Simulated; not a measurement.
# The vacancy V_N in AlN (F-43m) at charge +3, part 2 of 2

Wanted: the geometry of V_N at charge +3 in AlN (F-43m), and the states that it brings. We take a cell of 54 host atoms with 1 N taken out.

Plane-wave PAW DFT, r2SCAN; relaxation and single points of a defect supercell at fixed charge in a uniform background.

So far: Set-up; Geometry, r2SCAN.

**3. Single point**

Level of this step: plane-wave PAW DFT, r2SCAN; single point of a charged defect supercell on the structure relaxed with r2SCAN; PAW set soft_1.

The relaxed structure is kept and the sampling changed to a 2×2×2 shifted mesh. This run also reports how far each state near the gap is spread.

The sampling is now a 2×2×2 shifted mesh.

qp3.point/input.yaml

```yaml
crystal:
  checkpoint: "../qp3.relax.run"
  host: checkpoint
total_charge: 3
basis:
  ecutwfc: 500
  xc_grid: 2
hamiltonian:
  xc: r2scan
  pseudopotentials: { kind: paw, paw: { folder: soft_1 } }
kpoints:
  mp_grid: { grid: [2, 2, 2], shift: [0.5, 0.5, 0.5] }
scf:
  occupations: { method: fermi_dirac, width: 0.01 }
  max_iter: 80
output:
  forces: true
  eigenvalues: true
  charged_corrections:
    epsilon: 4.64
    static_epsilon: 8.51
    defect_position: [0.416667, 0.416667, 0.416667]
  eigenstates: { localisation: true }
  populations: true
  band_densities: [{ bands: [v1, v1] }, { bands: [c1, c1] }]
  write_density: true
  write_potential: true
  volumetric_format: npy
checkpoint:
  read: "../qp3.relax.run"
  write: "../qp3.point.run"
  compress: false
  write_wavefunctions: false
  write_every: 100000
```

Launch:

```bash
dft run input.yaml --threads 4 --pin off --max-ram 7536MiB --backend cpu --events-out ev --progress --plain --runs-dir out
```

Numbers of over 12 decimals in the logs are rounded to 6 here.

Log:

```text
[...]
crystal.checkpoint: the structure is that of <dir>, a `relax` run, at its step 8: its result, under r2scan at a charge of 3 e; 53 atoms read, 0 with a starting moment; crystal.structure_sha256 for this input is
[...]
Crystal: 53 atoms, lattice volume = 563.102 Å³
Basis set: ecut = 500 eV, 14331 PW (Γ), exchange–correlation on 144×144×144 points (8 copies of the dense FFT grid, shifted against one another)
Bands: 157, of which v1, the nominal top of the filled ones, is band 104 counted from 1 (103 counted from 0)
Symmetry: 1 space group operations
[...]
k-points: 4 of 8 (time reversal used)
[...]
Stability of the state it starts from, as read at its close in the unpolarized treatment: not read negative (Ritz values of 1 − χ₀K, real part plus size of imaginary part, from 0.98 to 1.4, by its mixing steps under no symmetry)
[...]
SCF iter   7: F=-24702.429995 eV  HF=-24702.429995 eV  |F-HF|=6.64e-9  |Δ(HF+E_count)|=   5.14e-8  Δρ=1.80e-6  dr2=2.04e-8  dr2_τ=1.42e-9  ethr=4.81e-11  ⟨swp⟩=17.5  Hψ=5037  notcnv=0
SCF 1 converged in 7 iterations: F = -24702.429995 eV  dr2 = 2.04e-8
[...]
SCF converged after 7 iterations
Free energy (F): -24702.429995 eV
[...]
Internal energy: -24702.429995 eV  (E = F + TS)
E sigma→0 (E₀):  -24702.429995 eV
Fermi energy:    7.449402 eV
[...]
--- Forces (eV/Å), atoms counted from 1 ---
  atom   1  Al     0.03653877     0.03485443     0.03261666
  atom   2  N     -0.04825337    -0.04730379    -0.04664501
  [... 7 atoms left out ...]
  atom  10  N      0.04876000    -0.05954391    -0.05750771
  [... 1 atom left out ...]
  atom  12  N     -0.03654775    -0.06948602    -0.02144667
  [... 3 atoms left out ...]
  atom  16  N     -0.03681175    -0.02143221    -0.06840395
  [... 7 atoms left out ...]
  atom  24  N     -0.07004200    -0.03516079    -0.02363808
  [... 2 atoms left out ...]
  atom  27  Al     0.04089368     0.04169543     0.04121074
  atom  28  Al     0.03019757     0.02900677     0.09162752
  atom  29  N     -0.05589715    -0.05765495    -0.03689647
  [... 2 atoms left out ...]
  atom  32  Al     0.02724563     0.09325733     0.02966651
  atom  33  N     -0.05234761    -0.03916221    -0.05491738
  [... 10 atoms left out ...]
  atom  44  Al     0.09205407     0.02939004     0.02848753
  [... 9 atoms left out ...]
  max |Σ_I F_I| component: 1.45e-2 eV/Å
--- Charged-cell corrections in eV (Makov–Payne, q = +3.000 e, ε = 4.640 of the electrons, 8.510 with the ions) ---
[...]
E_corr1          = +4.884539  (monopole, q²α_M/2εL)
  F Makov-Payne    = n/a  (the rows are of the electrons' constant alone; dft place-levels tells what screens the charge)
[...]
--- Band table (eV) ---
[...]
[... further k-points left out ...]
--- Löwdin populations: 53 sites ---
  site symbol       q [e]
     0     Al      1.8569
     1      N      6.0065
  [... 7 atoms left out ...]
     9      N      6.0121
  [... 1 atom left out ...]
    11      N      6.0127
  [... 3 atoms left out ...]
    15      N      6.0128
  [... 7 atoms left out ...]
    23      N      6.0127
  [... 2 atoms left out ...]
    26     Al      1.8257
    27     Al      1.8253
    28      N      6.0116
  [... 2 atoms left out ...]
    31     Al      1.8253
    32      N      6.0115
  [... 10 atoms left out ...]
    43     Al      1.8253
  [... 9 atoms left out ...]
  spilling = 0.007847 (of n_electrons = 208.000000)
--- Band densities, each state counted as filled ---
  window                                       electrons  max residual (eV)  cut levels
  bands: [v1, v1]                               2.000000             3.4e-9           1
  bands: [c1, c1]                               2.000000             5.0e-5           0
```

Wall time 47 s (4 threads of Intel Xeon Platinum 8259CL at 2.50GHz (Skylake/Cascade Lake), shared host); peak memory 2.4 GiB.

Under r2SCAN at a 2×2×2 shifted mesh the largest force component on this structure is 0.09 eV/Å.

States next to the filling edge at the first k-point, on the run's own zero (eigenstates.tsv). The participation number counts the atoms that a state is spread over, of 53; bands count from 0.

| spin | band | energy (eV) | occupation | participation | largest share on | share |
| --- | --- | --- | --- | --- | --- | --- |
| both | 98 | 6.225 | 2.00 | 21.7 | N6 | 0.12 |
| both | 99 | 6.225 | 2.00 | 21.7 | N14 | 0.10 |
| both | 100 | 6.320 | 2.00 | 22.5 | N4 | 0.08 |
| both | 101 | 6.320 | 2.00 | 22.6 | N8 | 0.09 |
| both | 102 | 6.580 | 2.00 | 20.8 | N51 | 0.09 |
| both | 103 | 6.580 | 2.00 | 20.8 | N47 | 0.08 |
| both | 104 | 8.312 | 0.00 | 10.4 | Al28 | 0.15 |
| both | 105 | 11.224 | 0.00 | 35.2 | Al27 | 0.07 |
| both | 106 | 11.495 | 0.00 | 31.1 | Al44 | 0.08 |
| both | 107 | 11.496 | 0.00 | 31.1 | Al28 | 0.09 |
| both | 108 | 11.604 | 0.00 | 22.4 | Al27 | 0.15 |

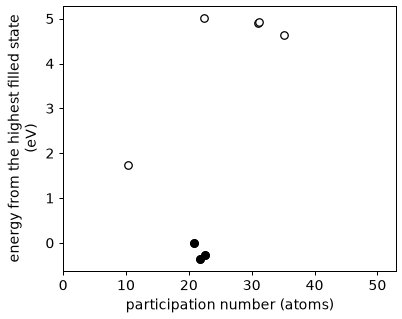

States next to the filling edge at the first k-point: energy against spread. Filled marks are occupied, open marks empty.

Under r2SCAN at the first k-point of a 2×2×2 shifted mesh, the highest filled state is spread over 21 of 53 atoms, and the lowest empty one, 1.73 eV above it, is spread over 10 of 53 atoms.

Valence electrons by atom (Löwdin), nearest atoms first, with the excess over far atoms of the same element, which can also hold differences between inequivalent host sites (the log counts sites from 0):

| atom | distance from the centre (Å) | electrons | excess |
| --- | --- | --- | --- |
| Al28 | 2.26 | 1.825 | -0.037 |
| Al32 | 2.27 | 1.825 | -0.037 |
| Al44 | 2.27 | 1.825 | -0.037 |
| Al27 | 2.28 | 1.826 | -0.036 |
| N33 | 3.08 | 6.012 | -0.010 |
| N29 | 3.08 | 6.012 | -0.010 |
| N10 | 3.08 | 6.012 | -0.010 |
| N12 | 3.08 | 6.013 | -0.009 |

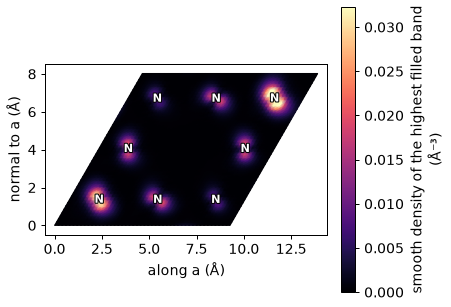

Smooth density of the highest filled band in the ac plane at fractional y = 0.417, through the centre, with atoms of N within 0.45 Å of it.

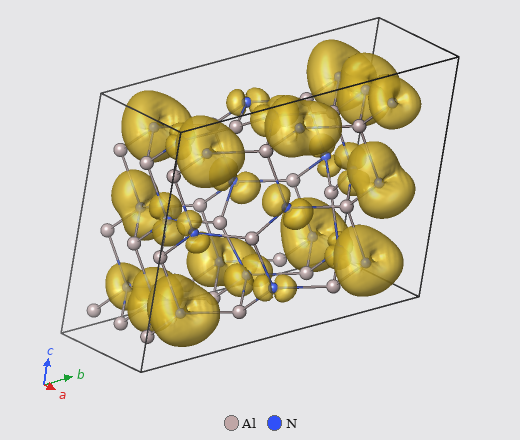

Surface of smooth density of the highest filled band = 0.0083 Å⁻³, which holds about 70 % of the integral of its size.

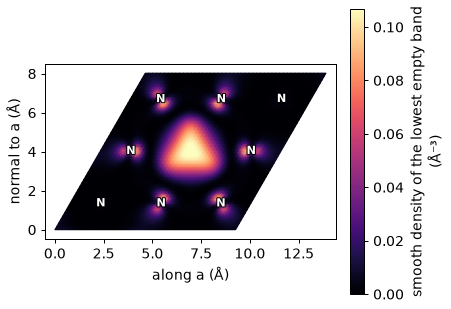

Smooth density of the lowest empty band in the ac plane at fractional y = 0.417, through the centre, with atoms of N within 0.45 Å of it.

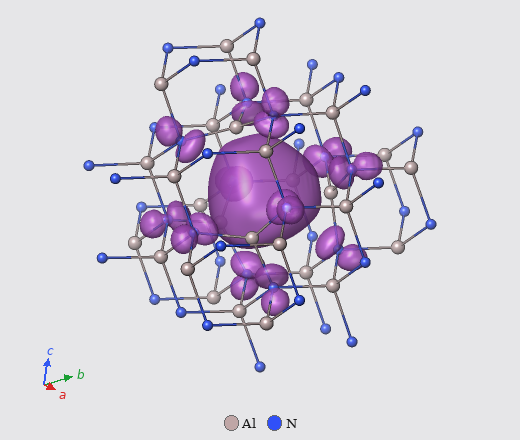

Surface of smooth density of the lowest empty band = 0.015 Å⁻³, which holds about 70 % of the integral of its size. Atoms within 5.5 Å of the centre are drawn.

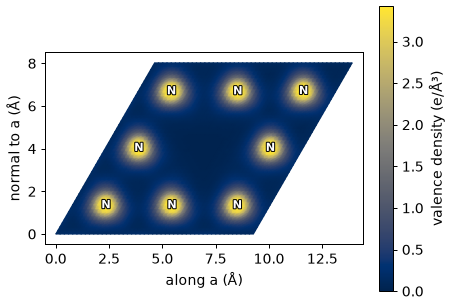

Valence density in the ac plane at fractional y = 0.417, through the centre, with atoms of N within 0.45 Å of it. It is the smooth field of the valence electrons, not physical close to the nuclei.

From the caveats of place-levels on the r2SCAN run of this state at a 2×2×2 shifted mesh, each cut to its opening words:

- charge +3: it parts from the run that its charge is read beside by 3 carriers, of which the mean alone is read, by its potential at epsilon 4.64, taken for that of held [...]
- charge +3: its alignment with the host at atomic sites is doubtful: the mean over the far sites moves by -0.4330 eV from their farther parts to their nearer, more than [...]
- charge +3: its displacements don't fall off away from the defect: farther atoms stand 0.012 Å off the host's places

**4. Outcome**

```
charge                                                                 : +3
total moment                                                           : none, the run has no spin polarisation
energy gained in the first finished relaxation of this state as set up : 3.26 eV, from the randomly displaced start
largest displacement from the ideal sites                              : 0.38 Å
atoms nearest to the centre                                            : Al 2.26, Al 2.27, Al 2.27, Al 2.28, N 3.08, N 3.08, N 3.08, N 3.08, N 3.08, N 3.09, N 3.09, N 3.09, N 3.09, N 3.09 Å
highest filled state at the first k-point                              : spread over 21 of 53 atoms
lowest empty state at the first k-point                                : 1.73 eV above it, spread over 10 of 53 atoms
```

At charge +3 the cell relaxes by 3.26 eV from its start (a figure that depends in part on that start) in its first finished relaxation; after the last one (r2SCAN) atoms stand up to 0.38 Å from the ideal sites; at the first k-point the highest filled state is spread over 21 of 53 atoms and the lowest empty one lies 1.73 eV above it. place-levels (r2SCAN) holds charge +3 at 0 μB, and puts (+3/+2) at -0.21 eV above the valence top, with a gap of 3.92 eV. The energy fell by 3.259 eV from the randomly displaced start; against the sites as typed, Al27 ends farthest off, by 0.38 Å, once the mean shift is taken out. Against a neutral run at the same places, place-levels reads the difference in charge as narrow (1.18 Å where it is widest against the cell, wide from 1.31 Å); the carrier so read can be that of either run. What this leaves open: r2SCAN makes the gap too small and tends to spread out bound carriers.

[Logs are printed without paths, hosts, clocks, repeated set-up lines and the standing remarks that a program may print on its own settings, such as how far it seeks lower states.]

[Hosts, paths, dates, database ids (printed as entryN), source tags and the programs' standing remarks are cut or masked in the printed files.]

[A defect's name tells the site on which it was built; relaxed atoms can leave that site.]

[For some hosts the program warned that the k-mesh of the response run may be too coarse for force constants and the static dielectric constant; such warnings are not shown here.]
